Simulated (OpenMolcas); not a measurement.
Te³⁺: multiconfigurational calculation

Te³⁺. Computed at this level: state-averaged SS-RASPT2, IPEA shift 0.25, imaginary shift 0.1 hartree, closed shells 4d correlated, active space 3 electrons in the shells 5s 5p 5d; RAS3 5d with at most 2 electrons, basis ANO-RCC, DKH2 scalar Hamiltonian, spin-orbit coupling by RASSI with atomic mean-field integrals (OpenMolcas).

## Input file
```
&GATEWAY
Coord
1

Te 0.0 0.0 0.0
Basis=ANO-RCC
Group=XYZ
NoMove
AngMom=0.0 0.0 0.0
AMFI
&SEWARD
&RASSCF
FileOrb=start.orb
Symmetry=2
Spin=4
nActEl=3 0 0
Inactive=14 9
Ras2=1 3
CIRoot=1 1 1
SDav=1
CIMx=300
Iter=120 100
PrWF=0.3
OrbListing=Nothing
MaxOrb=0
Atom
>>> COPY $Project.JobIph JOBPRE
&RASSCF
FileOrb=start.orb
Symmetry=2
Spin=4
nActEl=3 0 2
Inactive=14 9
Ras2=1 3
Ras3=5 0
CIRoot=1 1 1
SDav=46
CIMx=300
Iter=120 100
PrWF=0.3
OrbListing=Nothing
MaxOrb=0
Thrs=2.0e-7 1.0e-1 5.0e-4
Atom
>>> COPY $Project.JobIph JOB001
&RASSCF
FileOrb=start.orb
Symmetry=2
Spin=2
nActEl=3 0 2
Inactive=14 9
Ras2=1 3
Ras3=5 0
CIRoot=11 11 1
SDav=116
CIMx=300
Iter=120 100
PrWF=0.3
OrbListing=Nothing
MaxOrb=0
Thrs=2.0e-7 1.0e-1 5.0e-4
Atom
>>> COPY $Project.JobIph JOB002
&RASSCF
FileOrb=start.orb
Symmetry=1
Spin=4
nActEl=3 0 2
Inactive=14 9
Ras2=1 3
Ras3=5 0
CIRoot=3 3 1
SDav=28
CIMx=300
Iter=120 100
PrWF=0.3
OrbListing=Nothing
MaxOrb=0
Thrs=2.0e-7 1.0e-1 5.0e-4
Atom
>>> COPY $Project.JobIph JOB003
&RASSCF
FileOrb=start.orb
Symmetry=1
Spin=2
nActEl=3 0 2
Inactive=14 9
Ras2=1 3
Ras3=5 0
CIRoot=9 9 1
SDav=84
CIMx=300
Iter=120 100
PrWF=0.3
OrbListing=Nothing
MaxOrb=0
Thrs=2.0e-7 1.0e-1 5.0e-4
Atom
>>> COPY $Project.JobIph JOB004
&RASSI
NrOfJobIphs=4 1 11 3 9
1
1 2 3 4 5 6 7 8 9 10 11
1 2 3
1 2 3 4 5 6 7 8 9
IphNames
JOB001
JOB002
JOB003
JOB004
EJob
SpinOrbit
DIPRint=1.0
SOCoupling=1000.0
Subsets=2
MEES
Property=10
'ANGMOM' 1 'ANGMOM' 2 'ANGMOM' 3 'MLTPL  1' 1 'MLTPL  1' 2 'MLTPL  1' 3
'AMFI' 1 'AMFI' 2 'AMFI' 3 'MLTPL  2' 6
SOProperty=3
'ANGMOM' 1 'ANGMOM' 2 'ANGMOM' 3
>>> COPY JOB001 $Project.JobIph
&CASPT2
Multistate=1 1
Frozen=9 9
IPEA=0.25
Imaginary=0.1
MaxIter=60
WThr=0.0 0.3 0.05
PrWF=0.5
NoMix
>>> COPY JOB002 $Project.JobIph
&CASPT2
Multistate=11 1 2 3 4 5 6 7 8 9 10 11
Frozen=9 9
IPEA=0.25
Imaginary=0.1
MaxIter=60
WThr=0.0 0.3 0.05
PrWF=0.5
NoMix
>>> COPY JOB003 $Project.JobIph
&CASPT2
Multistate=3 1 2 3
Frozen=9 9
IPEA=0.25
Imaginary=0.1
MaxIter=60
WThr=0.0 0.3 0.05
PrWF=0.5
NoMix
>>> COPY JOB004 $Project.JobIph
&CASPT2
Multistate=9 1 2 3 4 5 6 7 8 9
Frozen=9 9
IPEA=0.25
Imaginary=0.1
MaxIter=60
WThr=0.0 0.3 0.05
PrWF=0.5
NoMix
```

The file start.orb holds starting orbitals from an earlier step. A driver script formed the levels outside the program, from RASSI's spin-orbit matrix and the CASPT2 energies (for multi-state variants, the effective Hamiltonian), averaged over the components of each term or state. The log and the time are those of the CASPT2 step.

Hardware: 1 thread of Arm Neoverse V1, 24 GiB of memory available, shared host.

Launched with:
```bash
OMP_NUM_THREADS=1 MOLCAS_MEM=2252 MOLCAS_PROJECT=a pymolcas a.inp > a.log  # once for each step of the input, in one work folder
```

## The program's output (extracts)
```
--- CASPT2 ---
Orbital specifications:
      -----------------------

      Symmetry species                           1   2
                                                ag  au
      Frozen orbitals                            9   9
      Inactive orbitals                          5   0
      Active orbitals                            6   3
      Secondary orbitals                        57  50
      Deleted orbitals                           0   0
      Number of basis functions                 77  62
Type of calculation                        SS-CASPT2
      Fock operator                              state-specific
      IPEA shift                                 0.25
      Real shift                                 0.00
      Imaginary shift                            0.10
      The input orbitals will be transformed to quasi-canonical
Reference energy:       -6786.5409689725
      E2 (Non-variational):      -0.4772071980
      Shift correction:          -0.0001094126
      E2 (Variational):          -0.4773166106
      Total energy:           -6787.0182855831
      Residual norm:              0.0000003117
      Reference weight:           0.94084
      Contributions to the CASPT2 correlation energy
      Active & Virtual Only:         -0.0036609104
      One Inactive Excited:          -0.1153664543
      Two Inactive Excited:          -0.3581798333
::    CASPT2 Root  1     Total energy:  -6787.01828558
--- CASPT2 ---
Orbital specifications:
      -----------------------

      Symmetry species                           1   2
                                                ag  au
      Frozen orbitals                            9   9
      Inactive orbitals                          5   0
      Active orbitals                            6   3
      Secondary orbitals                        57  50
      Deleted orbitals                           0   0
      Number of basis functions                 77  62
Type of calculation                        MS-CASPT2
      Fock operator                              state-specific
      IPEA shift                                 0.25
      Real shift                                 0.00
      Imaginary shift                            0.10
      The input orbitals will be transformed to quasi-canonical
Reference energy:       -6787.3265055484
      E2 (Non-variational):      -0.4847027929
      Shift correction:          -0.0001045818
      E2 (Variational):          -0.4848073748
      Total energy:           -6787.8113129232
      Residual norm:              0.0000000662
      Reference weight:           0.94163
      Contributions to the CASPT2 correlation energy
      Active & Virtual Only:         -0.0129731294
      One Inactive Excited:          -0.1135346117
      Two Inactive Excited:          -0.3581950519
Reference energy:       -6787.3265055483
      E2 (Non-variational):      -0.4846677605
      Shift correction:          -0.0001044110
      E2 (Variational):          -0.4847721716
      Total energy:           -6787.8112777198
      Residual norm:              0.0000000656
      Reference weight:           0.94166
      Contributions to the CASPT2 correlation energy
      Active & Virtual Only:         -0.0129385592
      One Inactive Excited:          -0.1135341491
      Two Inactive Excited:          -0.3581950523
::    CASPT2 Root  1     Total energy:  -6787.81131292
::    CASPT2 Root  2     Total energy:  -6787.81127772
::    CASPT2 Root  3     Total energy:  -6787.81127772
::    CASPT2 Root  4     Total energy:  -6787.02510576
::    CASPT2 Root  5     Total energy:  -6787.02510556
::    CASPT2 Root  6     Total energy:  -6787.02511353
::    CASPT2 Root  7     Total energy:  -6787.02511070
::    CASPT2 Root  8     Total energy:  -6787.02528935
::    CASPT2 Root  9     Total energy:  -6786.95111592
::    CASPT2 Root 10     Total energy:  -6786.95120191
::    CASPT2 Root 11     Total energy:  -6786.95121712
::    MS-CASPT2 Root  1     Total energy:  -6787.81242207
::    MS-CASPT2 Root  2     Total energy:  -6787.81238732
::    MS-CASPT2 Root  3     Total energy:  -6787.81238604
::    MS-CASPT2 Root  4     Total energy:  -6787.02529780
::    MS-CASPT2 Root  5     Total energy:  -6787.02516218
::    MS-CASPT2 Root  6     Total energy:  -6787.02511818
::    MS-CASPT2 Root  7     Total energy:  -6787.02510319
::    MS-CASPT2 Root  8     Total energy:  -6787.02504355
::    MS-CASPT2 Root  9     Total energy:  -6786.95010751
::    MS-CASPT2 Root 10     Total energy:  -6786.95009276
::    MS-CASPT2 Root 11     Total energy:  -6786.95000761
--- CASPT2 ---
Orbital specifications:
      -----------------------

      Symmetry species                           1   2
                                                ag  au
      Frozen orbitals                            9   9
      Inactive orbitals                          5   0
      Active orbitals                            6   3
      Secondary orbitals                        57  50
      Deleted orbitals                           0   0
      Number of basis functions                 77  62
Type of calculation                        MS-CASPT2
      Fock operator                              state-specific
      IPEA shift                                 0.25
      Real shift                                 0.00
      Imaginary shift                            0.10
      The input orbitals will be transformed to quasi-canonical
Reference energy:       -6787.0418492805
      E2 (Non-variational):      -0.4519098993
      Shift correction:          -0.0000822274
      E2 (Variational):          -0.4519921267
      Total energy:           -6787.4938414072
      Residual norm:              0.0000002699
      Reference weight:           0.94843
      Contributions to the CASPT2 correlation energy
      Active & Virtual Only:         -0.0033466889
      One Inactive Excited:          -0.0905622290
      Two Inactive Excited:          -0.3580009814
Reference energy:       -6787.0418492805
      E2 (Non-variational):      -0.4519099007
      Shift correction:          -0.0000822275
      E2 (Variational):          -0.4519921282
      Total energy:           -6787.4938414087
      Residual norm:              0.0000002699
      Reference weight:           0.94843
      Contributions to the CASPT2 correlation energy
      Active & Virtual Only:         -0.0033466899
      One Inactive Excited:          -0.0905622295
      Two Inactive Excited:          -0.3580009814
::    CASPT2 Root  1     Total energy:  -6787.49384141
::    CASPT2 Root  2     Total energy:  -6787.49384141
::    CASPT2 Root  3     Total energy:  -6787.49386417
::    MS-CASPT2 Root  1     Total energy:  -6787.49386417
::    MS-CASPT2 Root  2     Total energy:  -6787.49384141
::    MS-CASPT2 Root  3     Total energy:  -6787.49384141
--- CASPT2 ---
Orbital specifications:
      -----------------------

      Symmetry species                           1   2
                                                ag  au
      Frozen orbitals                            9   9
      Inactive orbitals                          5   0
      Active orbitals                            6   3
      Secondary orbitals                        57  50
      Deleted orbitals                           0   0
      Number of basis functions                 77  62
Type of calculation                        MS-CASPT2
      Fock operator                              state-specific
      IPEA shift                                 0.25
      Real shift                                 0.00
      Imaginary shift                            0.10
      The input orbitals will be transformed to quasi-canonical
Reference energy:       -6786.9434529617
      E2 (Non-variational):      -0.4708962132
      Shift correction:          -0.0002059088
      E2 (Variational):          -0.4711021220
      Total energy:           -6787.4145550837
      Residual norm:              0.0000009847
      Reference weight:           0.93861
      Contributions to the CASPT2 correlation energy
      Active & Virtual Only:         -0.0147834495
      One Inactive Excited:          -0.0983492942
      Two Inactive Excited:          -0.3577634695
Reference energy:       -6786.9434529617
      E2 (Non-variational):      -0.4709988726
      Shift correction:          -0.0002042829
      E2 (Variational):          -0.4712031555
      Total energy:           -6787.4146561172
      Residual norm:              0.0000009950
      Reference weight:           0.93858
      Contributions to the CASPT2 correlation energy
      Active & Virtual Only:         -0.0148093297
      One Inactive Excited:          -0.0984258793
      Two Inactive Excited:          -0.3577636635
::    CASPT2 Root  1     Total energy:  -6787.41455508
::    CASPT2 Root  2     Total energy:  -6787.41465612
::    CASPT2 Root  3     Total energy:  -6787.41465888
::    CASPT2 Root  4     Total energy:  -6787.41465611
::    CASPT2 Root  5     Total energy:  -6787.41465612
::    CASPT2 Root  6     Total energy:  -6787.32162185
::    CASPT2 Root  7     Total energy:  -6787.31130840
::    CASPT2 Root  8     Total energy:  -6787.31131011
::    CASPT2 Root  9     Total energy:  -6787.31132195
::    MS-CASPT2 Root  1     Total energy:  -6787.41466238
::    MS-CASPT2 Root  2     Total energy:  -6787.41465695
::    MS-CASPT2 Root  3     Total energy:  -6787.41465613
::    MS-CASPT2 Root  4     Total energy:  -6787.41465206
::    MS-CASPT2 Root  5     Total energy:  -6787.41456134
::    MS-CASPT2 Root  6     Total energy:  -6787.32161536
::    MS-CASPT2 Root  7     Total energy:  -6787.31132188
::    MS-CASPT2 Root  8     Total energy:  -6787.31131011
::    MS-CASPT2 Root  9     Total energy:  -6787.31130840
```

## Spin-orbit levels, grouped by J and assigned

```tsv
Configuration	Level	E (cm⁻¹)	LS purity (%)	Landé g
5s² 5p	²P°₁/₂	0	100	0.666
5s² 5p	²P°₃/₂	8,003	100	1.334
5s 5p²	⁴P₁/₂	69,350	98	2.652
5s 5p²	⁴P₃/₂	72,960	99	1.730
5s 5p²	⁴P₅/₂	77,000	95	1.581
5s 5p²	²D₃/₂	91,880	98	0.812
5s 5p²	²D₅/₂	93,330	95	1.220
5s 5p²	²P₁/₂	108,500	62	1.180
5s 5p²	²S₁/₂	116,800	62	1.507
5s 5p²	²P₃/₂	117,300	98	1.326
```

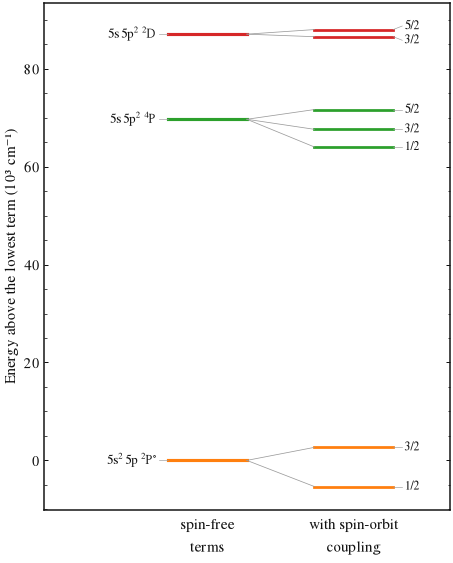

**Figure 1.** Terms of Te³⁺ without and with spin-orbit coupling; numbers at the right are J. 5s² 5p ²P° (at 0) splits over 8,000 cm⁻¹ into J = 1/2, 3/2 from the bottom up (normal); 5s 5p² ⁴P (at 69,700 cm⁻¹) splits over 7,640 cm⁻¹ into J = 1/2, 3/2, 5/2 from the bottom up (normal); 5s 5p² ²D (at 87,100 cm⁻¹) splits over 1,460 cm⁻¹ into J = 3/2, 5/2 from the bottom up (normal). The ground level lies 5,340 cm⁻¹ below the lowest term.

## Key numbers

| quantity | value |
| --- | --- |
| outcome | converged |
| lowest level | 5s² 5p ²P°₁/₂ |
| first excited level | 5s² 5p ²P°₃/₂, 8,003 cm⁻¹ (measured: 9,223) |
| energy of the lowest spin-free term | −6787.81129 hartree |
| energy of the lowest spin-orbit level | −6787.83563 hartree |
| CASPT2 correlation energy | −0.4848 hartree |
| largest spread among components of a term | 40.3 cm⁻¹ |
| lowest reference weight | 0.930 |
| wall time | 55 s |

## Remarks

The run is of multi-state type; this report uses its single-state energies. To bear in mind: extra active shells serve correlation only, their own levels not computed.
